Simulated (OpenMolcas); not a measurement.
**CuHS: geometry relaxation (part 1 of 4)**

- system: CuHS
- method: M06-2X/pcseg-0, RKS, PCM solvent carbontetrachloride (OpenMolcas 26.06)

The geometry comes from this level: PBE0-D4/def2-TZVP.

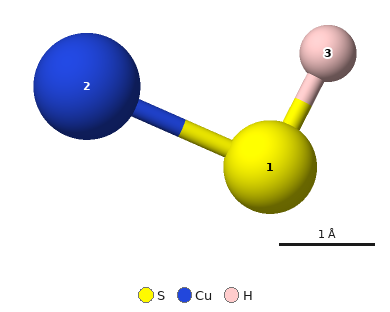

Figure 1. The input geometry (ball-and-stick view, seen on its broad side; atoms are numbered from 1 in the order of the input). Sticks mark near contacts. Bond lengths as drawn: Cu–S 2.12 Å and H–S 1.35 Å.

Summary:

| quantity | value |
| --- | --- |
| outcome | converged |
| total energy | −2035.119928 hartree |
| basis functions | 39 |
| HOMO | −6.67 eV |
| LUMO | −0.33 eV |
| dipole moment | 6.83 debye |
| hardware | 1 thread of Intel Xeon (Granite Rapids), 128 GiB of memory available, shared host |
| wall time | 21 s |
| peak memory | 0.38 GiB |

Settings chosen away from the usual ones: maxstep set to 1.0 (from default); solver set to NoDamp (from default).

Input:
```
* CuHS Kohn-Sham DFT
>>> EXPORT MOLCAS_PRINT=2

&GATEWAY
  BASLIB=$CurrDir
  COORD
  3
  angstrom
  S       -0.511900       0.570500      -0.230300
  Cu       1.309500       0.076500       0.729600
  H       -0.808400      -0.711800      -0.512600
  BASIS=pcseg-0
  GROUP=NoSym
  RF-INPUT
  PCM-Model
  Solvent=carbontetrachloride
  End of RF-Input
>>> EXPORT MOLCAS_MAXITER=60
>>> Do While

&SEWARD

&SCF
  KSDFT=M062X
  ITERATIONS=51
  NODAMP
  PRORBITALS=0

&SLAPAF
  MAXSTEP=1
>>> EndDo
```

Launch command:
```bash
export MOLCAS_MEM=1860
pymolcas calc.input > calc.log
```

What the program printed:
```
--- Start Module: gateway ---

                                              &GATEWAY

                       available to each process: 1.9 GB of memory, 1 thread

 Basis Set     1 Label: S.PCSEG-0
 Basis set is read from library:.
 basistype.tbl is not found

 Basis Set     2 Label: CU.PCSEG-0
 Basis set is read from library:.
 basistype.tbl is not found

 Basis Set     3 Label: H.PCSEG-0
 Basis set is read from library:.
 basistype.tbl is not found

++    Symmetry information:
      ---------------------

                    Character Table for C1

                             E
                    a        1  x, y, xy, Rz, z, xz, Ry, yz, Rx, I
--

++    Basis set information:
      ----------------------

      Basis set label: S.PCSEG-0.........

      Electronic valence basis set:
      ------------------
      Associated Effective Charge  16.000000 au
      Associated Actual Charge     16.000000 au
      Nuclear Model: Point charge

      Shell  nPrim  nBasis  Cartesian Spherical Contaminant
         s       9       4        X
         p       6       3        X

      Basis set label: CU.PCSEG-0.........

      Electronic valence basis set:
      ------------------
      Associated Effective Charge  29.000000 au
      Associated Actual Charge     29.000000 au
      Nuclear Model: Point charge

      Shell  nPrim  nBasis  Cartesian Spherical Contaminant
         s      11       5        X
         p       6       3        X
         d       4       2                 X

      Basis set label: H.PCSEG-0.........

      Electronic valence basis set:
      ------------------
      Associated Effective Charge   1.000000 au
      Associated Actual Charge      1.000000 au
      Nuclear Model: Point charge

      Shell  nPrim  nBasis  Cartesian Spherical Contaminant
         s       3       2        X
--

++    Molecular structure info:
      -------------------------

                    ************************************************
                    **** Cartesian Coordinates / bohr, angstrom ****
                    ************************************************

     Center  Label                x              y              z                     x              y              z
        1      S1              -0.967351       1.078089      -0.435204             -0.511900       0.570500      -0.230300
        2      CU2              2.474596       0.144564       1.378744              1.309500       0.076500       0.729600
        3      H3              -1.527655      -1.345107      -0.968674             -0.808400      -0.711800      -0.512600

                    ***************************************
                    *    InterNuclear Distances / bohr    *
                    ***************************************

               1 S1            2 CU2           3 H3
    1 S1       0.000000
    2 CU2      4.001109        0.000000
    3 H3       2.543700        4.873141        0.000000

                    *******************************************
                    *    InterNuclear Distances / angstrom    *
                    *******************************************

               1 S1            2 CU2           3 H3
    1 S1       0.000000
    2 CU2      2.117296        0.000000
    3 H3       1.346068        2.578755        0.000000
--

            Nuclear Potential Energy            128.20887434 au

--- Stop Module: gateway /rc=_RC_ALL_IS_WELL_ ---

>>> EXPORT MOLCAS_MAXITER = 60

--- Start Module: seward ---

                                              &SEWARD

                       available to each process: 1.9 GB of memory, 1 thread

               SEWARD will generate:
                  Multipole Moment integrals up to order  2
                  Kinetic Energy integrals
                  Nuclear Attraction integrals (point charge)
                  One-Electron Hamiltonian integrals
                  Velocity integrals
                  Reaction Field integrals (PCM)
                  Orbital angular momentum around (  1.2851   0.4401   0.7494 )
                  Velocity quadrupole around (  1.2851   0.4401   0.7494 )
                  Two-Electron Repulsion integrals

                   Integrals are discarded if absolute value <: 1.00E-14
                   Integral cutoff threshold is set to       <: 1.00E-16

            Nuclear Potential Energy            128.20887434 au

      Basis set specifications :
      Symmetry species         a
      Basis functions           39

--- Stop Module: seward /rc=_RC_ALL_IS_WELL_ ---

--- Start Module: scf ---

                                                &SCF

                       available to each process: 1.9 GB of memory, 1 thread

 ###############################################################################
 ###     Minimized-density-differences option turned off!                    ###
 ###############################################################################
++    Input section:
      --------------

      Header of the integral files:

      Cartesian coordinates in angstrom:
      -----------------------------------------------------
      No.  Label        X            Y            Z
      -----------------------------------------------------
       1   S1        -0.51190000   0.57050000  -0.23030000
       2   CU2        1.30950000   0.07650000   0.72960000
       3   H3        -0.80840000  -0.71180000  -0.51260000
      -----------------------------------------------------
      Nuclear repulsion energy =  128.20887434
--

++    Orbital specifications:
      -----------------------

      Symmetry species               1
                                     a
      Frozen orbitals                0
      Occupied orbitals             23
      Secondary orbitals            16
      Deleted orbitals               0
      Total number of orbitals      39
      Number of basis functions     39
--

      Molecular charge                           0.000

      Polarizable Continuum Model (PCM) activated
      Solvent: carbontetrachloride
      Version: Dielectric
      Average area for surface element on the cavity boundary: 0.4000 angstrom^2
      Minimum radius for added spheres: 0.2000 angstrom
      Calculation type: equilibrium

      Numerical integration parameters
      --------------------------------
      Radial quadrature type:                         MHL
      Size of radial grid:                            75
      Lebedev angular grid:                           29
      Angular grid pruned with the crowding factor:  3.00E+00
                                 and fading factor:  6.00E+00
      Screening threshold for integral computation:   1.00E-11
      Radial quadrature accuracy:                     1.00E-25
      Maximum batch size:                             128
      AO values are stored on disk
      The same grid will be used for all iterations.

      DFT functional specifications
      -----------------------------
      Using Libxc version: 6.2.2
      Please cite the following reference:
      S. Lehtola, C. Steigemann, M. J.T. Oliveira, and M. A.L. Marques.,  SoftwareX 7, 1–5 (2018) doi:10.1016/j.softx.2017.11.002

      * Minnesota M06-2X hybrid exchange functional
        - Y. Zhao and D. G. Truhlar.,  Theor. Chem. Acc. 120, 215 (2008) doi:10.1007/s00214-007-0310-x
      * Minnesota M06-2X correlation functional
        - Y. Zhao and D. G. Truhlar.,  Theor. Chem. Acc. 120, 215 (2008) doi:10.1007/s00214-007-0310-x

++    Optimization specifications:
      ----------------------------

      SCF Algorithm: Conventional
      D(i)-D(i-1) density differences are used
      Number of density matrices in core                 5
      Maximum number of NDDO SCF iterations             51
      Maximum number of HF SCF iterations               51
      Threshold for SCF energy change             1.00E-09
      Threshold for density matrix                1.00E-04
      Threshold for Fock matrix                   1.50E-04
      Threshold for linear dependence             1.00E-09
      Threshold at which DIIS is turned on        1.50E-01
      Maximum depth in the DIIS procedure                5
      Maximum depth in the BFGS Hessian update          30
      Threshold at which QNR/C2DIIS is turned on  7.50E-02
      Threshold for Norm(delta) (QNR/C2DIIS)      1.00E-03
      All orbitals punched on: SCFORB
--

      Input vectors read from INPORB
      Orbital file label: *Guess orbitals

++ Convergence information
                                   M062X      iterations: Energy and convergence statistics

Iter     Tot. M062X      One-elec.       Two-elec.     Energy      Max Dij or  Max Fij      DNorm      TNorm      AccCon     Time
         Energy          Energy          Energy        Change      Delta Norm                                                in Sec.

 The total and one-electron energies are shifted by a value of      2000. a.u.

   1   -34.960412296  -884.407276095   850.150789308   0.00E+00    3.96E-01*   2.38E-01*    1.19E+01   2.31E+02   None         0.
   2   -35.006320551  -865.294114024   830.991718982  -4.59E-02*   9.03E-02*   1.23E-01*    1.94E+00   2.29E+02   c2DIIS       0.
   3   -35.094495899  -882.555433285   848.164862895  -8.82E-02*   3.86E-02*   3.29E-02*    6.98E-01   2.31E+02   c2DIIS       0.
   4   -35.117928947  -877.092708970   842.678705533  -2.34E-02*   1.53E-02*   8.12E-03*    1.47E-01   2.30E+02   QNRc2DIIS    0.
   5   -35.117986883  -877.657682389   843.243621016  -5.79E-05*   1.18E-02*   8.90E-03*    8.56E-02   2.31E+02   QNRc2DIIS    0.
   6   -35.118311450  -877.058118467   842.643732527  -3.25E-04*   4.92E-03*   1.70E-03*    4.68E-02   2.30E+02   QNRc2DIIS    0.
   7   -35.118340616  -877.164178735   842.749763628  -2.92E-05*   4.25E-03*   7.84E-04*    2.69E-02   2.30E+02   QNRc2DIIS    0.
   8   -35.118350260  -877.115123606   842.700698855  -9.64E-06*   4.84E-04    6.04E-05     1.82E-02   2.30E+02   QNRc2DIIS    0.
   9   -35.118350388  -877.114553013   842.700128135  -1.28E-07*   7.92E-05    1.47E-05     2.28E-03   2.30E+02   QNRc2DIIS    0.
  10   -35.118350393  -877.114245977   842.699821094  -5.02E-09*   1.35E-05    2.11E-06     4.26E-04   2.30E+02   QNRc2DIIS    0.
  11   -35.118350393  -877.114216249   842.699791366  -1.85E-10    7.12E-06    8.82E-07     7.31E-05   2.30E+02   QNRc2DIIS    0.

       Convergence after  11 Iterations
--

 *****************************************************************************************************************************
 *                                             SCF/KS-DFT Program, Final results                                             *
 *                                                       Final Results                                                       *
 *****************************************************************************************************************************

::    Total KS-DFT energy                           -2035.1183503929
      One-electron energy                           -2877.1142162494
      Two-electron energy                             842.6997913657
      Nuclear repulsion energy                         -0.7039255091
      Kinetic energy (interpolated)                  2030.1041605989
      Virial theorem                                    1.0024699175
      Total spin, S(S+1)                                0.0000000000
      Total spin, S                                     0.0000000000
      Max non-diagonal density matrix element           0.0000091766
      Max non-diagonal Fock matrix element              0.0000006035

      No orbitals printed

++    Molecular charges:
      ------------------

      Mulliken charges per centre
      ---------------------------

                S1      CU2     H3
      Total   16.6407 28.4530  0.9063

      N-E     -0.6407  0.5470  0.0937

      Total electronic charge=   46.000000

      Total            charge=   -0.000000
--

++    Molecular properties:
      ---------------------

      Charge (e):
                      =   -0.0000
      Dipole Moment (debye):
      Origin of the operator (angstrom)=    0.6801    0.2329    0.3966
                   X=  5.4273E+00               Y= -2.7455E+00               Z=  2.7426E+00           Total=  6.6720E+00
      Quadrupole Moment (debye*angstrom):
      Origin of the operator (angstrom)=    0.6801    0.2329    0.3966
                  XX= -2.7570E+01              XY=  2.5192E+00              XZ=  4.9352E-02              YY= -2.5615E+01
                  YZ=  1.5409E+00              ZZ= -2.7067E+01
      In traceless form (debye*angstrom)
                  XX= -1.2286E+00              XY=  3.7788E+00              XZ=  7.4028E-02              YY=  1.7035E+00
                  YZ=  2.3114E+00              ZZ= -4.7499E-01
--

--- Stop Module: scf /rc=_RC_ALL_IS_WELL_ ---
--- Module scf spent 1 second ---

--- Start Module: slapaf ---

                                              &SLAPAF

                       available to each process: 1.9 GB of memory, 1 thread

--- Stop Module: slapaf /rc=_RC_INVOKED_OTHER_MODULE_ ---

--- Start Module: alaska ---

                                              &ALASKA

                       available to each process: 1.9 GB of memory, 1 thread

                     Threshold for contributions to the gradient: 1.000E-07

                    ********************************************
                    * Symmetry Adapted Cartesian Displacements *
                    ********************************************

           Irreducible representation : a
           Basis function(s) of irrep: x, y, xy, Rz, z, xz, Ry, yz, Rx, I

 Basis Label        Type   Center Phase
   1   S1           x         1     1
   2   S1           y         1     1
   3   S1           z         1     1
   4   CU2          x         2     1
   5   CU2          y         2     1
   6   CU2          z         2     1
   7   H3           x         3     1
   8   H3           y         3     1
   9   H3           z         3     1

                     No automatic utilization of translational and rotational invariance of the energy is employed.

 DFT contribution computed for a moving grid.

 Conventional ERI gradients!

 **************************************************
 *              Molecular gradients               *
 **************************************************

  Irreducible representation: a
 ------------------------------------------------------------------------------------------
                              X                       Y                       Z
 ------------------------------------------------------------------------------------------
  S1                5.77754429901844E-03   -1.24534950858859E-02    2.04977788150273E-03
  CU2              -1.36361816024149E-02    1.18107217074215E-03   -7.42503863653532E-03
  H3                6.31065695402766E-03    1.18163331210113E-02    4.57829654204112E-03
 ------------------------------------------------------------------------------------------

--- Stop Module: alaska /rc=_RC_ALL_IS_WELL_ ---

--- Start Module: slapaf ---

                                              &SLAPAF

                       available to each process: 1.9 GB of memory, 1 thread

++       Slapaf input parameters:
         ------------------------

 Maximum number of iterations:                60
 Convergence test a la Schlegel.
 Convergence criterion on gradient/para.<=: 3.0E-04
 Convergence criterion on step/parameter<=: 3.0E-04
 Convergence criterion on energy change <=: 0.0E+00
 Parameters for step-restricted optimization
 Maximum step length (initial seed):       1.00E+00

 -RFO activated with parameters:
   Maximum number of data points used in RFO:      5
 Line search is performed

 -Optimization for minimum.
  Optimization method: RS-RFO.

 -Initial Hessian guessed by Hessian Model Function (HMF).
  HMF augmented with weak interactions.

 -Hessian update method: Broyden-Fletcher-Goldfarb-Shanno
  Maximum number of points in Hessian update:  5

 -Relaxation will be done on non-redundant internal coordinates, based on
  force constant weighted redundant internal coordinates.

--

 ******************************************
 * Statistics of the internal coordinates *
 ******************************************
 Translations and Rotations:         0
 Bonds                     :         2
 Angles                    :         1
 Torsions                  :         0
 Out-of-plane angles       :         0

**********************************************************************************************************************
*                                    Energy Statistics for Geometry Optimization                                     *
**********************************************************************************************************************
                       Energy     Grad      Grad              Step                 Estimated   Geom       Hessian
Iter      Energy       Change     Norm      Max    Element    Max     Element     Final Energy Update Update   Index
  1  -2035.11835039  0.00000000 0.025186  0.014105 nrc003   0.027872  nrc002    -2035.11888439 RS-RFO  None      0
```
